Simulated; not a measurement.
Geometry relaxation, with input and output: RbMgF3 (part 1 of 2)

RbMgF3 (Pm-3m, 5 atoms in the cell), computed with DFT, LDA, plane waves, PAW, no spin polarisation.

The structure derives from a Materials Project entry. The geometry comes from this level: PBE. Figures and captions count atoms from 1; the log counts them from 0 in places.

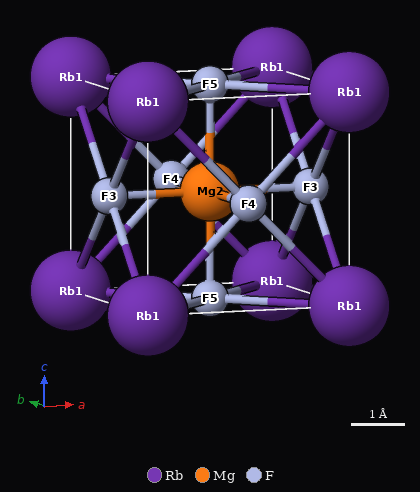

*The starting structure (ball-and-stick view of the cell of the calculation, seen slightly off an axis; atoms are numbered from 1 in the order of the input). An atom can appear more than once, as a periodic image.*

### Input file
```yaml
crystal:
  lattice:
    - [4.1304168789, 0.0, 0.0]
    - [0.0, 4.1304168789, 0.0]
    - [0.0, 0.0, 4.1304168789]
  atoms:
    - { symbol: Rb, position: [0.0, 0.0, 0.0] }
    - { symbol: Mg, position: [0.5, 0.5, 0.5] }
    - { symbol: F, position: [0.0, 0.5, 0.5] }
    - { symbol: F, position: [0.5, 0.0, 0.5] }
    - { symbol: F, position: [0.5, 0.5, 0.0] }
kpoints:
  mp_grid: { grid: [6, 6, 6] }
hamiltonian:
  xc: lda
scf:
  occupations: { method: fermi_dirac, width: 0.02 }
relax:
  f_tol: 0.005
  cell: {}
output:
  write_density: true
  write_potential: true
  elf: true
  volumetric_format: npy
```

Run on 4 threads of Arm Neoverse V1, 24 GiB of memory available, shared host.

Command:
```bash
dft run input.yaml --threads 4 --pin off --max-ram 5529MiB --backend cpu --events-out ev --progress --plain --runs-dir out
```

### The program's output
```
Engine: dft, aarch64-unknown-linux-gnu
Pseudopotentials: kind: paw
Pseudopotential: Rb, paw, valence charge 9, recommended cutoff 420 eV (normal), Rb.paw
Pseudopotential: Mg, paw, valence charge 10, recommended cutoff 420 eV (normal), Mg.paw
Pseudopotential: F, paw, valence charge 7, recommended cutoff 420 eV (normal), F.paw
Functional definition: SPW92
  exchange = slater_x
  correlation = pw_c
Crystal: 5 atoms, lattice volume = 70.466 Å³
Basis set: ecut = 420 eV, 1357 PW (Γ)
Bands: 25, of which v1, the nominal top of the filled ones, is band 20 counted from 1 (19 counted from 0)
Symmetry: 48 space group operations
Space group: Pm-3m (ITA 221), of the structure as read, at distance tolerance 4.1e-5 Å
k-points: 20 of 216
Non-local potential: Rb, projectors of the file, l = 0: 3, l = 1: 2, l = 2: 2
Non-local potential: Mg, projectors of the file, l = 0: 3, l = 1: 2, l = 2: 1
Non-local potential: F, projectors of the file, l = 0: 2, l = 1: 2, l = 2: 1
PAW form: soft (Blöchl's): semilocal exchange-correlation on the pseudo side does not see the compensation charge
PAW frozen core: Rb, regenerated for the run's functional, and the local potential with it (the file was generated under x = pbe(κ = 0.804, μ = 0.2195149727645171), c = pbe(β = 0.06672455060314922))
PAW frozen core: Mg, regenerated for the run's functional, and the local potential with it (the file was generated under x = pbe(κ = 0.804, μ = 0.2195149727645171), c = pbe(β = 0.06672455060314922))
PAW frozen core: F, regenerated for the run's functional, and the local potential with it (the file was generated under x = pbe(κ = 0.804, μ = 0.2195149727645171), c = pbe(β = 0.06672455060314922))
PAW one-centre angular grid: Rb, 110 points (default); XC on 64 Gauss nodes
PAW one-centre angular grid: Mg, 110 points (default); XC on 64 Gauss nodes
PAW one-centre angular grid: F, 110 points (default); XC on 64 Gauss nodes
Initial density: superposition of atomic densities (neutral atoms: chi_scale 0, normalization atom), corrected by the library's trained network
Initial wavefunctions: pseudopotential atomic-orbital guess
Functional: x = slater, c = lda
SCF iter   1: F=—  HF=-7461.889466 eV  |F-HF|=—  |Δ(HF+E_count)|=         —  Δρ=1.89e-2  dr2=1.77e-1  ethr=1.77e-3  ⟨swp⟩=6.7  Hψ=2543  notcnv=0
preconditioner: auto → Resta (q_TF=auto, 2.483 Å⁻¹)  ε∞=3.0  [insulator: Δε(μ)=6.320 eV  Ē_g=17.606 eV  σ=0.020 eV  W_gap=1.00  n_scr=18 (ndim 8)  ℏωp=25.0 eV  f_vac=0.026  D(μ)=0.00/eV (n_scr^D=0)  ε∞_Penn≈3.0]
SCF iter   2: F=—  HF=-7461.835800 eV  |F-HF|=—  |Δ(HF+E_count)|=   5.37e-2  Δρ=5.21e-3  dr2=5.53e-3  ethr=4.44e-4  ⟨swp⟩=2.1  Hψ=1005  notcnv=0  defer=18
SCF iter   3: F=—  HF=-7461.833865 eV  |F-HF|=—  |Δ(HF+E_count)|=   1.93e-3  Δρ=2.01e-3  dr2=1.59e-3  ethr=1.38e-5  ⟨swp⟩=2.0  Hψ=871  notcnv=0  defer=20
SCF iter   4: F=—  HF=-7461.833473 eV  |F-HF|=—  |Δ(HF+E_count)|=   3.92e-4  Δρ=6.54e-4  dr2=1.56e-4  ethr=3.97e-6  ⟨swp⟩=1.1  Hψ=482  notcnv=0  defer=20
SCF iter   5: F=—  HF=-7461.833434 eV  |F-HF|=—  |Δ(HF+E_count)|=   3.90e-5  Δρ=1.00e-4  dr2=3.89e-6  ethr=3.89e-7  ⟨swp⟩=2.0  Hψ=578  notcnv=0  defer=20
SCF iter   6: F=—  HF=-7461.833436 eV  |F-HF|=—  |Δ(HF+E_count)|=   1.22e-6  Δρ=7.45e-6  dr2=3.47e-8  ethr=2.50e-10  ⟨swp⟩=7.8  Hψ=3739  notcnv=0
SCF iter   7: F=-7461.833436 eV  HF=-7461.833436 eV  |F-HF|=2.92e-10  |Δ(HF+E_count)|=   9.91e-9  Δρ=1.35e-6  dr2=1.51e-9  ethr=8.68e-11  ⟨swp⟩=6.1  Hψ=3069  notcnv=0
SCF 1 converged in 7 iterations: F = -7461.833436 eV  dr2 = 1.51e-9
  greatest PAW one-centre occupation: 1.000 electrons in one spin orbital (limit 2), on the Mg atom at site 1 (counted from 0), in its partial waves of l = 0
relax step   1: F+E_penalty+E_count = -7461.83343568 eV  Δ(F+E_penalty+E_count) = +0.000e0 eV  max|allowed force component| = 4.097e-28 eV/Å  Δτ_max = 0.0000 Å  P = -7.334 GPa  Ω = 70.466 Å³  (7 SCF iters, dr2 threshold 1.00e-7 eV, accepted)
Crystal: 5 atoms, lattice volume = 66.298 Å³
Basis set: ecut = 420 eV, 1309 PW (Γ)
Initial density: handed on by an earlier stage of this run
Initial wavefunctions: those handed on with the density
iter 1 solved again at ethr=3.00e-5 eV; its pass at ethr=3.10e-3 eV (dr2=1.20e-2 eV) is discarded
SCF iter   1: F=—  HF=-7461.999635 eV  |F-HF|=—  |Δ(HF+E_count)|=         —  Δρ=3.84e-3  dr2=1.16e-2  ethr=3.00e-5  ⟨swp⟩=1.9  Hψ=2778  notcnv=0
preconditioner: auto → Resta (q_TF=auto, 2.508 Å⁻¹)  ε∞=3.0  [insulator: Δε(μ)=6.994 eV  Ē_g=18.135 eV  σ=0.020 eV  W_gap=1.00  n_scr=18 (ndim 8)  ℏωp=25.8 eV  f_vac=0.012  D(μ)=0.00/eV (n_scr^D=0)  ε∞_Penn≈3.0]
SCF iter   2: F=—  HF=-7461.995176 eV  |F-HF|=—  |Δ(HF+E_count)|=   4.46e-3  Δρ=2.37e-3  dr2=2.79e-3  ethr=2.90e-5  ⟨swp⟩=2.5  Hψ=810  notcnv=0
SCF iter   3: F=—  HF=-7461.994034 eV  |F-HF|=—  |Δ(HF+E_count)|=   1.14e-3  Δρ=9.10e-4  dr2=5.95e-4  ethr=6.98e-6  ⟨swp⟩=2.5  Hψ=943  notcnv=0
SCF iter   4: F=—  HF=-7461.993816 eV  |F-HF|=—  |Δ(HF+E_count)|=   2.18e-4  Δρ=2.16e-4  dr2=2.66e-5  ethr=1.49e-6  ⟨swp⟩=2.0  Hψ=728  notcnv=0
SCF iter   5: F=—  HF=-7461.993808 eV  |F-HF|=—  |Δ(HF+E_count)|=   8.34e-6  Δρ=4.86e-5  dr2=1.06e-6  ethr=6.66e-8  ⟨swp⟩=2.4  Hψ=863  notcnv=0
SCF iter   6: F=-7461.993808 eV  HF=-7461.993808 eV  |F-HF|=2.06e-8  |Δ(HF+E_count)|=   8.31e-8  Δρ=6.88e-6  dr2=4.78e-8  ethr=1.25e-9  ⟨swp⟩=8.9  Hψ=3477  notcnv=0
SCF 2 converged in 6 iterations: F = -7461.993808 eV  dr2 = 4.78e-8
  greatest PAW one-centre occupation: 1.000 electrons in one spin orbital (limit 2), on the Mg atom at site 1 (counted from 0), in its partial waves of l = 1
relax step   2: F+E_penalty+E_count = -7461.99380804 eV  Δ(F+E_penalty+E_count) = -1.604e-1 eV  max|allowed force component| = 8.651e-30 eV/Å  Δτ_max = 0.0000 Å  P = -3.376 GPa  Ω = 66.298 Å³  energy of the carried Pulay correction = +1.855e-2 eV  (6 SCF iters, dr2 threshold 5.00e-7 eV, accepted)
Crystal: 5 atoms, lattice volume = 63.116 Å³
Basis set: ecut = 420 eV, 1237 PW (Γ)
iter 1 solved again at ethr=1.66e-5 eV; its pass at ethr=3.10e-3 eV (dr2=6.63e-3 eV) is discarded
SCF iter   1: F=—  HF=-7462.041487 eV  |F-HF|=—  |Δ(HF+E_count)|=         —  Δρ=2.94e-3  dr2=6.42e-3  ethr=1.66e-5  ⟨swp⟩=2.0  Hψ=2898  notcnv=0
preconditioner: auto → Resta (q_TF=auto, 2.529 Å⁻¹)  ε∞=3.0  [insulator: Δε(μ)=7.441 eV  Ē_g=18.476 eV  σ=0.020 eV  W_gap=1.00  n_scr=18 (ndim 8)  ℏωp=26.4 eV  f_vac=0.008  D(μ)=0.00/eV (n_scr^D=0)  ε∞_Penn≈3.0]
SCF iter   2: F=—  HF=-7462.038906 eV  |F-HF|=—  |Δ(HF+E_count)|=   2.58e-3  Δρ=1.84e-3  dr2=1.72e-3  ethr=1.60e-5  ⟨swp⟩=2.0  Hψ=975  notcnv=0
SCF iter   3: F=—  HF=-7462.038174 eV  |F-HF|=—  |Δ(HF+E_count)|=   7.32e-4  Δρ=7.57e-4  dr2=3.35e-4  ethr=4.30e-6  ⟨swp⟩=2.5  Hψ=970  notcnv=0
SCF iter   4: F=—  HF=-7462.038056 eV  |F-HF|=—  |Δ(HF+E_count)|=   1.18e-4  Δρ=1.76e-4  dr2=1.70e-5  ethr=8.38e-7  ⟨swp⟩=2.0  Hψ=732  notcnv=0
SCF iter   5: F=—  HF=-7462.038051 eV  |F-HF|=—  |Δ(HF+E_count)|=   4.33e-6  Δρ=3.85e-5  dr2=7.57e-7  ethr=4.25e-8  ⟨swp⟩=2.3  Hψ=826  notcnv=0
SCF iter   6: F=-7462.038051 eV  HF=-7462.038051 eV  |F-HF|=1.35e-8  |Δ(HF+E_count)|=   1.47e-7  Δρ=5.97e-6  dr2=2.73e-8  ethr=1.25e-9  ⟨swp⟩=8.9  Hψ=3552  notcnv=0
SCF 3 converged in 6 iterations: F = -7462.038051 eV  dr2 = 2.73e-8
relax step   3: F+E_penalty+E_count = -7462.03805101 eV  Δ(F+E_penalty+E_count) = -4.424e-2 eV  max|allowed force component| = 1.139e-29 eV/Å  Δτ_max = 0.0000 Å  P = +0.589 GPa  Ω = 63.116 Å³  energy of the carried Pulay correction = +3.349e-2 eV  (6 SCF iters, dr2 threshold 5.00e-7 eV, accepted)
Crystal: 5 atoms, lattice volume = 63.569 Å³
iter 1 solved again at ethr=2.69e-7 eV; its pass at ethr=3.10e-3 eV (dr2=1.08e-4 eV) is discarded
SCF iter   1: F=—  HF=-7462.036726 eV  |F-HF|=—  |Δ(HF+E_count)|=         —  Δρ=4.21e-4  dr2=1.33e-4  ethr=2.69e-7  ⟨swp⟩=2.1  Hψ=2611  notcnv=0
preconditioner: auto → Resta (q_TF=auto, 2.526 Å⁻¹)  ε∞=3.0  [insulator: Δε(μ)=7.443 eV  Ē_g=18.451 eV  σ=0.020 eV  W_gap=1.00  n_scr=18 (ndim 8)  ℏωp=26.3 eV  f_vac=0.010  D(μ)=0.00/eV (n_scr^D=0)  ε∞_Penn≈3.0]
SCF iter   2: F=—  HF=-7462.036672 eV  |F-HF|=—  |Δ(HF+E_count)|=   5.41e-5  Δρ=2.65e-4  dr2=3.71e-5  ethr=2.69e-7  ⟨swp⟩=2.0  Hψ=788  notcnv=0
SCF iter   3: F=—  HF=-7462.036656 eV  |F-HF|=—  |Δ(HF+E_count)|=   1.60e-5  Δρ=1.10e-4  dr2=6.81e-6  ethr=9.29e-8  ⟨swp⟩=2.6  Hψ=894  notcnv=0
SCF iter   4: F=-7462.036654 eV  HF=-7462.036654 eV  |F-HF|=1.81e-7  |Δ(HF+E_count)|=   2.34e-6  Δρ=2.66e-5  dr2=3.79e-7  ethr=1.25e-9  ⟨swp⟩=8.0  Hψ=3842  notcnv=0
SCF 4 converged in 4 iterations: F = -7462.036654 eV  dr2 = 3.79e-7
relax step   4: F+E_penalty+E_count = -7462.03665386 eV  Δ(F+E_penalty+E_count) = +1.397e-3 eV  max|allowed force component| = 6.069e-29 eV/Å  Δτ_max = 0.0000 Å  P = -0.036 GPa  Ω = 63.569 Å³  energy of the carried Pulay correction = +3.132e-2 eV  (4 SCF iters, dr2 threshold 5.00e-7 eV, accepted)
Initial wavefunctions: pseudopotential atomic-orbital guess (no wavefunctions were taken with the density)
iter 1 solved again at ethr=2.63e-7 eV; its pass at ethr=3.10e-3 eV (dr2=1.05e-4 eV) is discarded
SCF iter   1: F=—  HF=-7462.019584 eV  |F-HF|=—  |Δ(HF+E_count)|=         —  Δρ=8.97e-4  dr2=7.33e-5  ethr=2.63e-7  ⟨swp⟩=3.5  Hψ=4016  notcnv=0
preconditioner: auto → Resta (q_TF=auto, 2.526 Å⁻¹)  ε∞=3.0  [insulator: Δε(μ)=7.433 eV  Ē_g=18.448 eV  σ=0.020 eV  W_gap=1.00  n_scr=18 (ndim 8)  ℏωp=26.3 eV  f_vac=0.010  D(μ)=0.00/eV (n_scr^D=0)  ε∞_Penn≈3.0]
SCF iter   2: F=—  HF=-7462.019566 eV  |F-HF|=—  |Δ(HF+E_count)|=   1.75e-5  Δρ=3.81e-4  dr2=1.78e-5  ethr=1.83e-7  ⟨swp⟩=2.0  Hψ=800  notcnv=0
SCF iter   3: F=—  HF=-7462.019559 eV  |F-HF|=—  |Δ(HF+E_count)|=   7.48e-6  Δρ=1.64e-4  dr2=2.09e-6  ethr=4.45e-8  ⟨swp⟩=2.0  Hψ=565  notcnv=0
SCF iter   4: F=—  HF=-7462.019560 eV  |F-HF|=—  |Δ(HF+E_count)|=   1.26e-6  Δρ=3.31e-6  dr2=3.98e-9  ethr=5.23e-9  ⟨swp⟩=2.5  Hψ=726  notcnv=0
SCF iter   5: F=—  HF=-7462.019560 eV  |F-HF|=—  |Δ(HF+E_count)|=  9.49e-10  Δρ=1.21e-6  dr2=4.81e-10  ethr=9.96e-12  ⟨swp⟩=2.0  Hψ=764  notcnv=0
SCF iter   6: F=-7462.019560 eV  HF=-7462.019560 eV  |F-HF|=1.46e-11  |Δ(HF+E_count)|=  1.12e-10  Δρ=2.45e-7  dr2=2.53e-11  ethr=1.00e-12  ⟨swp⟩=5.2  Hψ=2914  notcnv=0
SCF 5 converged in 6 iterations: F = -7462.019560 eV  dr2 = 2.53e-11
relax step   5: F+E_penalty+E_count = -7462.01955999 eV  Δ(F+E_penalty+E_count) = +1.709e-2 eV  max|allowed force component| = 4.470e-29 eV/Å  Δτ_max = 0.0000 Å  P = -0.626 GPa  Ω = 63.569 Å³  stress off target by 6.26e-1 GPa  SCF on the basis re-selected at this cell (its energy is not comparable with the rows above)  (6 SCF iters)
basis re-selected at this cell: Δ(F+E_penalty+E_count) = +1.709e-2 eV, ΔP = -0.590 GPa vs the last step (what re-selecting the basis moved, of the pressure what is left beyond the Pulay correction that the steps carried, after the strain that the cell walked since its last selection, with what the two solves' SCF thresholds leave and, on support functions, any second-order correction that the steps lacked; it is no measure of the basis error at this ecutwfc). The dense FFT grid was sized anew with the basis: this SCF ran on 27×27×27 points, the steps before it on 30×30×30, so part of this shift can come from that change (see relax.cell in the input reference). This SCF's stress stands 6.26e-1 GPa from its target on what of the cell is left free (relax.cell.stress_tol is 5.00e-2 GPa) and its largest allowed force component is 4.47e-29 eV/Å (relax.f_tol is 5.00e-3 eV/Å): not within both, so this SCF does not close the relaxation
Crystal: 5 atoms, lattice volume = 63.113 Å³
iter 1 solved again at ethr=2.75e-7 eV; its pass at ethr=3.10e-3 eV (dr2=1.10e-4 eV) is discarded
SCF iter   1: F=—  HF=-7462.022607 eV  |F-HF|=—  |Δ(HF+E_count)|=         —  Δρ=4.39e-4  dr2=1.33e-4  ethr=2.75e-7  ⟨swp⟩=2.0  Hψ=2576  notcnv=0
preconditioner: auto → Resta (q_TF=auto, 2.529 Å⁻¹)  ε∞=3.0  [insulator: Δε(μ)=7.491 eV  Ē_g=18.495 eV  σ=0.020 eV  W_gap=1.00  n_scr=18 (ndim 8)  ℏωp=26.4 eV  f_vac=0.010  D(μ)=0.00/eV (n_scr^D=0)  ε∞_Penn≈3.0]
SCF iter   2: F=—  HF=-7462.022553 eV  |F-HF|=—  |Δ(HF+E_count)|=   5.40e-5  Δρ=2.72e-4  dr2=3.78e-5  ethr=2.75e-7  ⟨swp⟩=2.0  Hψ=776  notcnv=0
SCF iter   3: F=—  HF=-7462.022537 eV  |F-HF|=—  |Δ(HF+E_count)|=   1.66e-5  Δρ=1.07e-4  dr2=6.16e-6  ethr=9.46e-8  ⟨swp⟩=2.8  Hψ=920  notcnv=0
SCF iter   4: F=-7462.022534 eV  HF=-7462.022535 eV  |F-HF|=2.13e-7  |Δ(HF+E_count)|=   2.08e-6  Δρ=2.80e-5  dr2=4.05e-7  ethr=1.25e-9  ⟨swp⟩=7.8  Hψ=3798  notcnv=0
SCF 6 converged in 4 iterations: F = -7462.022534 eV  dr2 = 4.05e-7
relax step   6: F+E_penalty+E_count = -7462.02253450 eV  Δ(F+E_penalty+E_count) = -2.975e-3 eV  max|allowed force component| = 7.731e-30 eV/Å  Δτ_max = 0.0000 Å  P = +0.019 GPa  Ω = 63.113 Å³  energy of the carried Pulay correction = +2.108e-3 eV  (4 SCF iters, dr2 threshold 5.00e-7 eV, accepted)
iter 1 solved again at ethr=2.68e-7 eV; its pass at ethr=3.10e-3 eV (dr2=1.07e-4 eV) is discarded
SCF iter   1: F=—  HF=-7462.020396 eV  |F-HF|=—  |Δ(HF+E_count)|=         —  Δρ=9.02e-5  dr2=8.33e-7  ethr=2.68e-7  ⟨swp⟩=3.5  Hψ=3998  notcnv=0
preconditioner: auto → Resta (q_TF=auto, 2.529 Å⁻¹)  ε∞=3.0  [insulator: Δε(μ)=7.499 eV  Ē_g=18.498 eV  σ=0.020 eV  W_gap=1.00  n_scr=18 (ndim 8)  ℏωp=26.4 eV  f_vac=0.010  D(μ)=0.00/eV (n_scr^D=0)  ε∞_Penn≈3.0]
SCF iter   2: F=—  HF=-7462.020394 eV  |F-HF|=—  |Δ(HF+E_count)|=   2.15e-6  Δρ=4.38e-5  dr2=3.03e-7  ethr=2.08e-9  ⟨swp⟩=2.0  Hψ=840  notcnv=0
SCF iter   3: F=—  HF=-7462.020394 eV  |F-HF|=—  |Δ(HF+E_count)|=   1.91e-8  Δρ=1.57e-5  dr2=6.46e-8  ethr=7.58e-10  ⟨swp⟩=2.0  Hψ=687  notcnv=0
SCF iter   4: F=—  HF=-7462.020394 eV  |F-HF|=—  |Δ(HF+E_count)|=   2.05e-8  Δρ=1.66e-6  dr2=2.50e-9  ethr=1.62e-10  ⟨swp⟩=2.0  Hψ=800  notcnv=0
SCF iter   5: F=—  HF=-7462.020394 eV  |F-HF|=—  |Δ(HF+E_count)|=  9.59e-10  Δρ=3.80e-7  dr2=7.50e-11  ethr=6.25e-12  ⟨swp⟩=2.8  Hψ=1018  notcnv=0
SCF iter   6: F=-7462.020394 eV  HF=-7462.020394 eV  |F-HF|=2.73e-12  |Δ(HF+E_count)|=  3.09e-11  Δρ=6.76e-8  dr2=2.37e-12  ethr=1.00e-12  ⟨swp⟩=6.0  Hψ=2445  notcnv=0
SCF 7 converged in 6 iterations: F = -7462.020394 eV  dr2 = 2.37e-12
relax step   7: F+E_penalty+E_count = -7462.02039408 eV  Δ(F+E_penalty+E_count) = +2.140e-3 eV  max|allowed force component| = 1.521e-29 eV/Å  Δτ_max = 0.0000 Å  P = -0.019 GPa  Ω = 63.113 Å³  stress off target by 1.92e-2 GPa  SCF on the basis re-selected at this cell (its energy is not comparable with the rows above)  (6 SCF iters)
```

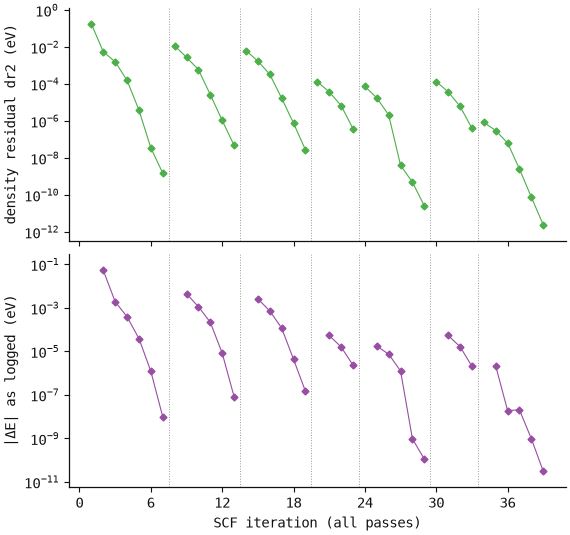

*Convergence of the self-consistent field: density residual dr2 and size of the energy change against the SCF iteration. The dotted lines part the SCF passes of the relaxation: geometry steps, rejected trials and re-solves on a re-selected basis.*

The 7 passes take 4 to 7 iterations each, 39 in all.

The LDA relaxation behind this (5 atoms in its input) took 4.5 s of wall time on 4 threads of Arm Neoverse V1. The machine was shared, and the program was a development build.
